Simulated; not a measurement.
# Relaxation around a Si vacancy in SiC

A Si vacancy in SiC, a crystal with space group P6₃mc: charge state −1, in a supercell of 107 atoms whose total spin moment was set to 1 μB. The atoms were relaxed with r²SCAN.

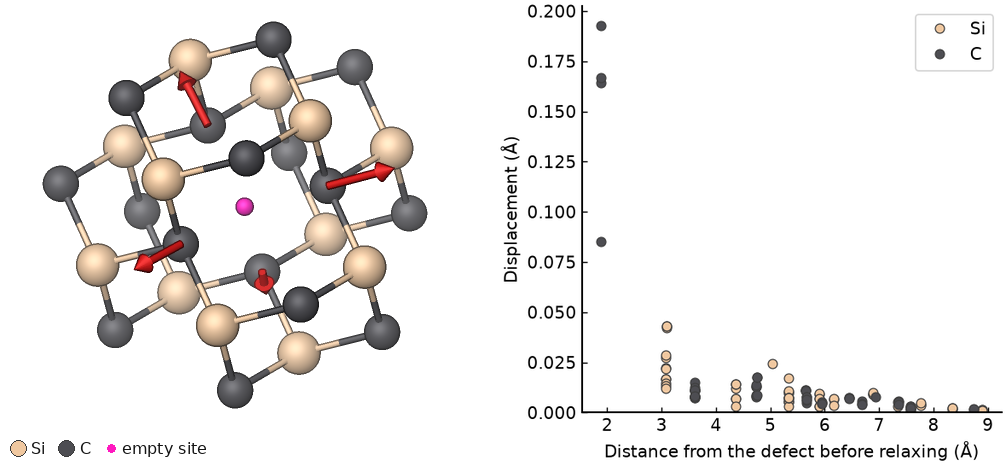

Left: the surroundings of the defect before relaxing, with arrows 8 times as long as the displacements. Right: how far each atom moves.

The nearest neighbours of the empty site are four C. Their distance from it grows from 1.89 to 2.04 Å on average. They don't all do so alike: afterwards they lie between 1.97 and 2.08 Å away. The largest displacement is 0.19 Å; beyond 4.6 Å, half the shortest distance between a defect and its periodic image, no atom moves by more than 0.03 Å.

Cost of the run (relaxation of atoms, r2SCAN, spin-polarised, Si53C54, 107 atoms, charge -1, k-mesh 1×1×1, cutoff 500 eV): 6.5 min of wall time on 4 threads of Arm Neoverse V2, shared host.
